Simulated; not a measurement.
# How the atoms sit in NaI

NaI, orthorhombic, space group Pmma (No. 51), with a = 4.659 Å, b = 4.052 Å and c = 6.765 Å. Cell and atoms were relaxed with LDA.

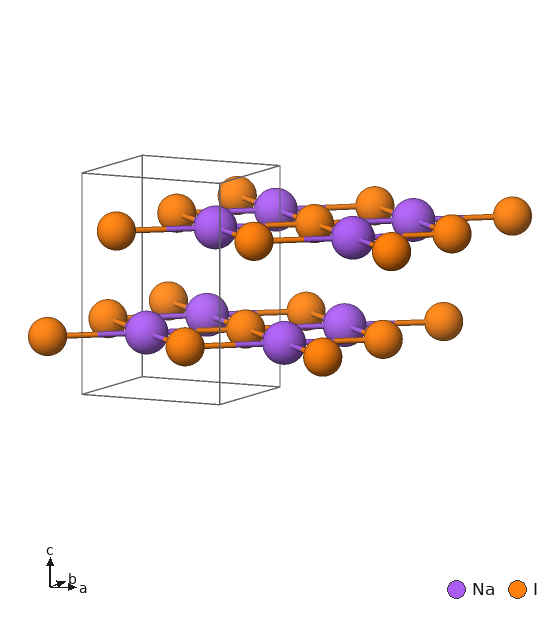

Thin lines mark the conventional cell. Atoms beyond the cell are drawn where they complete the neighbours of those inside.

**By how many I atoms is Na surrounded, and in which shape?** Four I, in a flat square, 3.09 Å away.

**And seen from I: to which atoms is it bound?** To four Na.

**Which formula do these two numbers give?** Each Na has 4 bonds to I and each I has 4 to Na, so there is 4/4 = 1 I for each Na: NaI.

This is not the usual form of NaI, which has the space group Fm3̄m.

Measured cost: 12 s on 2 threads of Arm Neoverse V2, shared host (cell relaxation, LDA, NaI, 4 atoms, k-mesh 6×8×4, cutoff 420 eV).
